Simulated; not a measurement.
## BaTiO3: deformation potentials from strained cells

Aim: how do the band edges of BaTiO3 move and split under small strains? The cell was relaxed beforehand at this level; its volume lies 1.6 % under that of the starting entry.

Method: DFT PBEsol, scalar-relativistic, plane waves, PAW; PAW set soft_1.

The database entry behind the starting cell differs from later determinations by our own check (c/a about 0.6 % short), so it need not match the best structure at ambient conditions.

## Step 1: The starting structure

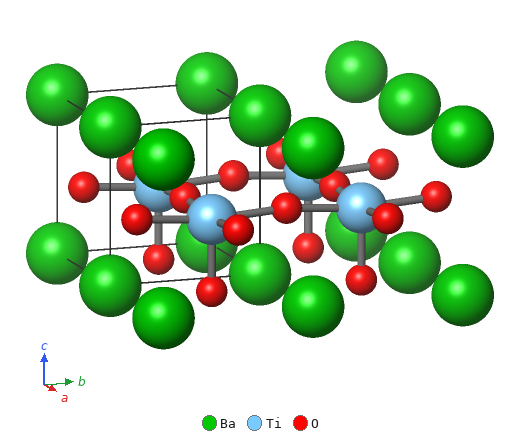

The starting structure, seen slightly off an axis (barium green, titanium blue, oxygen red). 2×2×1 cells are drawn. Some periodic images of atoms are drawn too.

Structure file:

```cif
data_structure
_symmetry_space_group_name_H-M 'P 1'
_symmetry_Int_Tables_number 1
_cell_length_a 3.9556
_cell_length_b 3.9556
_cell_length_c 4.0450
_cell_angle_alpha 90.000
_cell_angle_beta 90.000
_cell_angle_gamma 90.000
_cell_volume 63.29
loop_
_atom_site_label
_atom_site_type_symbol
_atom_site_fract_x
_atom_site_fract_y
_atom_site_fract_z
_atom_site_occupancy
Ba1 Ba 0.00000 0.00000 0.99804 1
Ti2 Ti 0.50000 0.50000 0.48281 1
O3 O 0.50000 0.50000 0.02789 1
O4 O 0.50000 0.00000 0.51713 1
O5 O 0.00000 0.50000 0.51713 1
```

## Step 2: Tighter thresholds

The runs that follow take small differences, which need a base closer to rest than an ordinary relaxation gives.

Contents of input.yaml:

```yaml
crystal:
  lattice:
    - [3.9555904, 0.0, 0.0]
    - [0.0, 3.9555904, 0.0]
    - [0.0, 0.0, 4.0450153883]
  atoms:
    - { symbol: Ba, position: [0.0, 0.0, -0.0019615632] }
    - { symbol: Ti, position: [0.5, 0.5, 0.482808498] }
    - { symbol: O, position: [0.5, 0.5, 0.0278878893] }
    - { symbol: O, position: [0.5, 0.0, 0.5171325879] }
    - { symbol: O, position: [0.0, 0.5, 0.5171325879] }
kpoints:
  mp_grid: { grid: [6, 6, 6] }
hamiltonian:
  xc: pbesol
  pseudopotentials: { kind: paw, paw: { folder: soft_1 }, xc_functional: pbe }
scf:
  occupations: { method: fixed }
output:
  forces: true
  stress: true
  eigenvalues: true
basis:
  ecutwfc: 600.0
relax:
  adjacent_minimum: "off"
  f_tol: 0.001
  max_steps: 60
  cell: { stress_tol: 0.01 }
```

Started as:

```sh
> dft run input.yaml --threads 4 --pin off --max-ram 16384MiB --backend cpu --events-out ev --progress --plain --runs-dir out
```

Numbers of over 12 decimals in the logs are rounded to 6 here.

The log of the run:

```text
Engine: dft, aarch64-unknown-linux-gnu
Pseudopotentials: kind: paw
Pseudopotential: Ba, paw, valence charge 10, recommended cutoff 420 eV (normal), soft_1/Ba.paw
Pseudopotential: Ti, paw, valence charge 12, recommended cutoff 420 eV (normal), soft_1/Ti.paw
Pseudopotential: O, paw, valence charge 6, recommended cutoff 420 eV (normal), soft_1/O.paw
Functional definition: PBEsol
[...]
cell:  # Å, volume = 63.2808 Å³
    - [3.955450, 0, 0]
    - [0.0, 3.955450, 0.0]
    - [0, 0.0, 4.044641]
  atoms:
    - { symbol: Ba, position: [0, 0, -0.00197101] }
    - { symbol: Ti, position: [0.5, 0.5, 0.482787] }
    - { symbol: O, position: [0.5, 0.5, 0.027837] }
    - { symbol: O, position: [0.5, 0, 0.517174] }
    - { symbol: O, position: [0, 0.5, 0.517174] }
[key lines of the parts left out:]
SCF converged after 6 iterations
Free energy (F): -10027.654205 eV
Fermi energy:    10.415040 eV
P = ⅓ Tr σ = 0.0000 GPa (0.000 kbar)
```

The job ended after 13 s (4 threads of Arm Neoverse V2, shared host; peak memory 0.45 GiB; 49 s of CPU time).

Little changed from the start: no atom moved by 0.005 Å and no cell edge by 0.1 %.

Numbers from this step:

| Property | Result |
| --- | --- |
| free energy | -10027.6542 eV |
| pressure | 3.75e-5 GPa |
| energy per atom | -2005.5308 eV |
| volume per atom | 12.66 Å³/atom |
| VBM k | -0.5, -0.5, -0.5 |
| CBM k | 0, 0, 0 |
| gap on the ground-state mesh | 1.853 eV |
| direct gap on the ground-state mesh | 2.219 eV |

## Step 3: Curvature at the band edges

Central differences along 13 directions give the curvature at each extremum. Two step lengths are used, which the caption names.

Contents of input.yaml:

```yaml
crystal:
  lattice:
    - [3.9554497689, 0.0, 0.0]
    - [0.0, 3.9554497689, 0.0]
    - [0.0, 0.0, 4.0446412393]
  atoms:
    - { symbol: Ba, position: [0.0, 0.0, -0.0019710101] }
    - { symbol: Ti, position: [0.5, 0.5, 0.4827868088] }
    - { symbol: O, position: [0.5, 0.5, 0.0278369826] }
    - { symbol: O, position: [0.5, 0.0, 0.5171736093] }
    - { symbol: O, position: [0.0, 0.5, 0.5171736093] }
kpoints:
  mp_grid: { grid: [6, 6, 6] }
hamiltonian:
  xc: pbesol
  pseudopotentials: { kind: paw, paw: { folder: soft_1 }, xc_functional: pbe }
scf:
  occupations: { method: gaussian, width: 0.01 }
  n_extra_bands: 11
output:
  eigenvalues: true
  eigenstates:
    kpoints:
      - [0.0, 0.0, 0.0]
      - [0.005036235, 0.0, 0.0]
      - [0.0, 0.005036235, 0.0]
      - [0.0, 0.0, 0.005149797]
      - [0.003561156, 0.003561156, 0.0]
      - [0.003561156, -0.003561156, 0.0]
      - [0.003561156, 0.0, 0.003641457]
      - [0.003561156, 0.0, -0.003641457]
      [... 151 more points cut here ...]
basis:
  ecutwfc: 600.0
checkpoint:
  read: start.run
  write: ck
  compress: false
  write_wavefunctions: false
  write_every: 100000
```

The log of the run:

```text
Warning: checkpoint.read: basis.xc_grid differs: saved 2, current 1 (points along each axis for each point of the dense box; where the key is left out runs that use forces, runs that use the stress, dielectric runs by a finite field, finite-displacement phonons, runs of phonons.displacement_patterns under a GGA or a meta-GGA, phonons by method: dfpt, dielectric runs by the response, runs on support functions, runs on [...]
[...]
--- Band table (eV; the first three rows and the last of 40) ---
  k-point 0: bands = [... 16 lower, 9.1246, 9.9610, 10.0492, 10.0492, 12.2684, 12.6472, 12.6472, 14.6987, ... 7 higher]
  k-point 1: bands = [... 16 lower, 8.9120, 9.4566, 9.9687, 9.9687, 12.2996, 13.0360, 13.0360, 14.6951, ... 7 higher]
  k-point 2: bands = [... 16 lower, 8.5425, 8.7108, 9.8070, 9.8070, 12.3638, 13.7463, 13.7463, 14.6945, ... 7 higher]
  k-point 39: bands = [... 16 lower, 7.9767, 10.1927, 10.1927, 10.4151, 14.7320, 14.7320, 14.7819, 16.9235, ... 7 higher]
[key lines of the parts left out:]
SCF converged after 6 iterations
Free energy (F): -10027.654251 eV
Fermi energy:    11.341748 eV
```

Wall time 13 s (4 threads); peak memory 0.55 GiB.

This step gave:

| Quantity | Value |
| --- | --- |
| free energy | -10027.6543 eV |
| energy per atom | -2005.5309 eV |
| gap | 1.853 eV |
| least direct gap at the extrema | 2.219 eV |

Principal masses from central differences at 0.008 and 0.03 1/Å; none where several bands meet, where no mass tensor could be fitted or where the gap at the point is too small for a parabola. Band extrema:

```tsv
band	point	k1	k2	k3	valleys in the zone	degeneracy	E - E_VBM (eV)	direct gap there (eV)	m1 (m_e)	m2 (m_e)	m3 (m_e)	DOS mass of one valley (m_e)	conductivity mass (m_e)	non-parabolicity (1/eV)
conduction	Γ	0	0	0	1	1	1.853	2.219	0.404	0.404	7.65	1.08	0.59	-
valence	A	-0.5	-0.5	-0.5	1	1	0	4.317	0.804	0.804	22.4	2.44	1.18	-
valence	(0,0.05,0)	0	0.0532	0	4	1	-0.3507	2.27	0.869	1.02	1.18	1.01	1.01	-
```

The refined gap is 1.853 eV, within a few meV of the value on the ground-state mesh. Spin–orbit coupling is left out, and with these heavy atoms it can move the edges and change the masses.

## Step 4: Strained cell: uniform, +0.5 %

Uniform scaling of the cell gives the volume potentials and the stiffness against it.

The cell differs from the one that the last finished run ended in (a 3.955 → 3.975 Å, b 3.955 → 3.975 Å, c 4.045 → 4.065 Å).

Contents of input.yaml:

```yaml
crystal:
  lattice:
    - [3.9752270178, 0.0, 0.0]
    - [0.0, 3.9752270178, 0.0]
    - [0.0, 0.0, 4.0648644455]
  atoms:
    - { symbol: Ba, position: [0.0, 0.0, -0.0019710101] }
    - { symbol: Ti, position: [0.5, 0.5, 0.4827868088] }
    - { symbol: O, position: [0.5, 0.5, 0.0278369826] }
    - { symbol: O, position: [0.5, 0.0, 0.5171736093] }
    - { symbol: O, position: [0.0, 0.5, 0.5171736093] }
kpoints:
  mp_grid: { grid: [6, 6, 4] }
hamiltonian:
  xc: pbesol
  pseudopotentials: { kind: paw, paw: { folder: soft_1 }, xc_functional: pbe }
scf:
  occupations: { method: gaussian, width: 0.01 }
  n_extra_bands: 7
output:
  forces: true
  stress: true
  eigenvalues: true
  eigenstates: { kpoints: [[0.0, 0.0, 0.0], [0.5, 0.5, 0.5]] }
  write_potential: true
  volumetric_format: npy
basis:
  ecutwfc: 600.0
relax:
  adjacent_minimum: "off"
  f_tol: 0.002
  max_steps: 30
```

The log of the run:

```text
[...]
--- Relaxed structure (5 steps of the walk, 5 accepted, 0 SCFs on fresh bases) ---
  F+E_penalty+E_count = -10027.64454647 eV   max|allowed force component| = 1.443e-3 eV/Å
  atoms:
    - { symbol: Ba, position: [0, 0.0, -0.00335143] }
    - { symbol: Ti, position: [0.5, 0.5, 0.480778] }
    - { symbol: O, position: [0.5, 0.5, 0.030385] }
    - { symbol: O, position: [0.5, 0.0, 0.517594] }
    - { symbol: O, position: [0, 0.5, 0.517594] }
[key lines of the parts left out:]
SCF converged after 6 iterations
Free energy (F): -10027.644546 eV
Fermi energy:    11.131421 eV
P = ⅓ Tr σ = -2.1066 GPa (-21.066 kbar)
```

The job ended after 10 s (4 threads; peak memory 0.44 GiB; 40 s of CPU time).

Relaxation path:

```tsv
step	energy less that of the first step (eV)	largest force component (eV/Å)
1	0.0000	0.1529
2	-0.0003	0.1505
3	-0.0008	0.1108
4	-0.0014	0.0014
5	-0.0014	0.0014
```

Forces are held to the 8 operations that the run works with; a distortion that breaks them can't arise in this run.

The atoms that moved most (Å):

```tsv
atom	dx	dy	dz	length
O3	0.000	0.000	0.010	0.010
Ti2	0.000	0.000	-0.008	0.008
Ba1	0.000	0.000	-0.006	0.006
```

Final coordinates:

```cif
data_structure
_symmetry_space_group_name_H-M 'P 1'
_symmetry_Int_Tables_number 1
_cell_length_a 3.9752
_cell_length_b 3.9752
_cell_length_c 4.0649
_cell_angle_alpha 90.000
_cell_angle_beta 90.000
_cell_angle_gamma 90.000
_cell_volume 64.23
loop_
_atom_site_label
_atom_site_type_symbol
_atom_site_fract_x
_atom_site_fract_y
_atom_site_fract_z
_atom_site_occupancy
Ba1 Ba 0.00000 0.00000 0.99665 1
Ti2 Ti 0.50000 0.50000 0.48078 1
O3 O 0.50000 0.50000 0.03039 1
O4 O 0.50000 0.00000 0.51759 1
O5 O 0.00000 0.50000 0.51759 1
```

A gap read on the k-mesh alone can miss the band edges.

From the run's Fermi level; bands 1 to 20 are filled. Levels at the listed points:

```tsv
k1	k2	k3	band 18 (eV)	band 19 (eV)	band 20 (eV)	band 21 (eV)	band 22 (eV)	band 23 (eV)
0	0	0	-1.437	-1.317	-1.317	0.9173	1.352	1.352
0.5	0.5	0.5	-1.163	-1.163	-0.9173	3.325	3.325	3.361
```

The pressure is -2.11 GPa.

## Step 5: Strained cell: uniform, -0.5 %

The same strain reversed: the difference of the two runs gives the linear term.

The cell differs from the one that the last finished run ended in (a 3.975 → 3.936 Å, b 3.975 → 3.936 Å, c 4.065 → 4.024 Å).

Edit input.yaml of step 4 so:

```diff
@@ -2,5 +2,5 @@
   lattice:
-    - [3.9752270178, 0.0, 0.0]
-    - [0.0, 3.9752270178, 0.0]
-    - [0.0, 0.0, 4.0648644455]
+    - [3.9356725201, 0.0, 0.0]
+    - [0.0, 3.9356725201, 0.0]
+    - [0.0, 0.0, 4.0244180331]
   atoms:
```

The log of the run:

```text
[...]
Crystal: 5 atoms, lattice volume = 62.336 Å³
Basis set: ecut = 600 eV, 2073 PW (Γ), exchange–correlation on 64×64×72 points (8 copies of the dense FFT grid, shifted against one another)
Bands: 27, of which v1, the nominal top of the filled ones, is band 20 counted from 1 (19 counted from 0)
Symmetry: 8 space group operations
[...]
--- Relaxed structure (6 steps of the walk, 6 accepted, 0 SCFs on fresh bases) ---
  F+E_penalty+E_count = -10027.64381676 eV   max|allowed force component| = 3.517e-5 eV/Å
  atoms:
    - { symbol: Ba, position: [0, 0.0, -0.000699665] }
    - { symbol: Ti, position: [0.5, 0.5, 0.484642] }
    - { symbol: O, position: [0.5, 0.5, 0.025532] }
    - { symbol: O, position: [0.5, 0.0, 0.516763] }
    - { symbol: O, position: [0, 0.5, 0.516763] }
[key lines of the parts left out:]
SCF converged after 6 iterations
Free energy (F): -10027.643817 eV
Fermi energy:    11.556156 eV
P = ⅓ Tr σ = 2.3736 GPa (23.736 kbar)
```

Wall time 12 s (4 threads); peak memory 0.44 GiB; 46 s of CPU time.

Relaxation path:

```tsv
step	energy less that of the first step (eV)	largest force component (eV/Å)
1	0.0000	0.1439
2	-0.0002	0.1354
3	-0.0006	0.0955
4	-0.0010	0.0027
5	-0.0010	0.0027
6	-0.0010	0.0000
```

The run keeps the 8 symmetry operations that it works with, so distortions that break them were not tested.

Final coordinates:

```xyz
5
Lattice="3.9357 0.0000 0.0000 0.0000 3.9357 0.0000 0.0000 0.0000 4.0244" Properties=species:S:1:pos:R:3 pbc="T T T"
Ba    0.0000    0.0000   -0.0028
Ti    1.9678    1.9678    1.9504
O     1.9678    1.9678    0.1028
O     1.9678    0.0000    2.0797
O     0.0000    1.9678    2.0797
```

From the run's Fermi level; bands 1 to 20 are filled. Levels at the listed points:

```tsv
k1	k2	k3	band 18 (eV)	band 19 (eV)	band 20 (eV)	band 21 (eV)	band 22 (eV)	band 23 (eV)
0	0	0	-1.326	-1.264	-1.264	0.9357	1.265	1.265
0.5	0.5	0.5	-1.133	-1.133	-0.9357	3.459	3.459	3.52
```

The pressure is 2.37 GPa.

First to last step the energy falls by 0.001 eV; the largest move, 0.009 Å, is that of O3.

## Step 6: Strained cell: along x, +0.5 %

A stretch along x gives the potentials and stresses for that axis.

The cell differs from the one that the last finished run ended in (a 3.936 → 3.975 Å, b 3.936 → 3.955 Å, c 4.024 → 4.045 Å).

Edit input.yaml of step 5 so:

```diff
@@ -2,5 +2,5 @@
   lattice:
-    - [3.9356725201, 0.0, 0.0]
-    - [0.0, 3.9356725201, 0.0]
-    - [0.0, 0.0, 4.0244180331]
+    - [3.9752270178, 0.0, 0.0]
+    - [0.0, 3.9554497689, 0.0]
+    - [0.0, 0.0, 4.0446412393]
   atoms:
```

The log of the run:

```text
[...]
Crystal: 5 atoms, lattice volume = 63.597 Å³
Basis set: ecut = 600 eV, 2113 PW (Γ), exchange–correlation on 64×64×72 points (8 copies of the dense FFT grid, shifted against one another)
Bands: 27, of which v1, the nominal top of the filled ones, is band 20 counted from 1 (19 counted from 0)
Symmetry: 4 space group operations
[...]
--- Relaxed structure (4 steps of the walk, 4 accepted, 0 SCFs on fresh bases) ---
  F+E_penalty+E_count = -10027.64932421 eV   max|allowed force component| = 1.658e-3 eV/Å
  atoms:
    - { symbol: Ba, position: [0, 0.0, -0.0021643] }
    - { symbol: Ti, position: [0.500000, 0.500000, 0.482499] }
    - { symbol: O, position: [0.500000, 0.500000, 0.028257] }
    - { symbol: O, position: [0.500000, 0.0, 0.517769] }
    - { symbol: O, position: [0, 0.500000, 0.516640] }
[key lines of the parts left out:]
SCF converged after 6 iterations
Free energy (F): -10027.649324 eV
Fermi energy:    11.263297 eV
P = ⅓ Tr σ = -0.7888 GPa (-7.888 kbar)
```

It took 13 s on 4 threads; peak memory 0.47 GiB; 52 s of CPU time.

Hardly anything moved in the relaxation; the energy changed by under 0.2 meV an atom.

From the run's Fermi level; bands 1 to 20 are filled. Levels at the listed points:

```tsv
k1	k2	k3	band 18 (eV)	band 19 (eV)	band 20 (eV)	band 21 (eV)	band 22 (eV)	band 23 (eV)
0	0	0	-1.38	-1.293	-1.289	0.9226	1.3	1.326
0.5	0.5	0.5	-1.143	-1.134	-0.9226	3.365	3.383	3.409
```

## Step 7: Strained cell: along x, -0.5 %

The opposite sign, so that central differences cancel the even orders.

The cell differs from the one that the last finished run ended in (a 3.975 → 3.936 Å).

Edit input.yaml of step 6 so:

```diff
@@ -2,3 +2,3 @@
   lattice:
-    - [3.9752270178, 0.0, 0.0]
+    - [3.9356725201, 0.0, 0.0]
     - [0.0, 3.9554497689, 0.0]
```

The log of the run:

```text
[...]
Crystal: 5 atoms, lattice volume = 62.964 Å³
Basis set: ecut = 600 eV, 2113 PW (Γ), exchange–correlation on 64×64×72 points (8 copies of the dense FFT grid, shifted against one another)
Bands: 27, of which v1, the nominal top of the filled ones, is band 20 counted from 1 (19 counted from 0)
Symmetry: 4 space group operations
[...]
--- Relaxed structure (4 steps of the walk, 4 accepted, 0 SCFs on fresh bases) ---
  F+E_penalty+E_count = -10027.64928359 eV   max|allowed force component| = 1.564e-4 eV/Å
  atoms:
    - { symbol: Ba, position: [0.0, 0.0, -0.00193272] }
    - { symbol: Ti, position: [0.5, 0.500000, 0.482685] }
    - { symbol: O, position: [0.5, 0.500000, 0.027682] }
    - { symbol: O, position: [0.5, 0.0, 0.516686] }
    - { symbol: O, position: [0.0, 0.500000, 0.517880] }
[key lines of the parts left out:]
SCF converged after 6 iterations
Free energy (F): -10027.649284 eV
Fermi energy:    11.421024 eV
P = ⅓ Tr σ = 0.9034 GPa (9.034 kbar)
```

Run time: 13 s. Hardware: 4 threads; peak memory 0.46 GiB; 50 s of CPU time.

No atom moved by 0.005 Å in the relaxation.

From the run's Fermi level; bands 1 to 20 are filled. Levels at the listed points:

```tsv
k1	k2	k3	band 18 (eV)	band 19 (eV)	band 20 (eV)	band 21 (eV)	band 22 (eV)	band 23 (eV)
0	0	0	-1.386	-1.3	-1.295	0.9302	1.295	1.323
0.5	0.5	0.5	-1.164	-1.154	-0.9302	3.398	3.416	3.47
```

[end of part 1 of 2]

[Launcher and loader lines and one remark on files are left out of these logs.]

[Logs are printed without paths, hosts, clocks, repeated set-up lines and the standing remarks that a program may print on its own settings, such as how far it seeks lower states.]

[Hosts, paths, dates, database ids (printed as entryN), source tags and the programs' standing remarks are cut or masked in the printed files.]
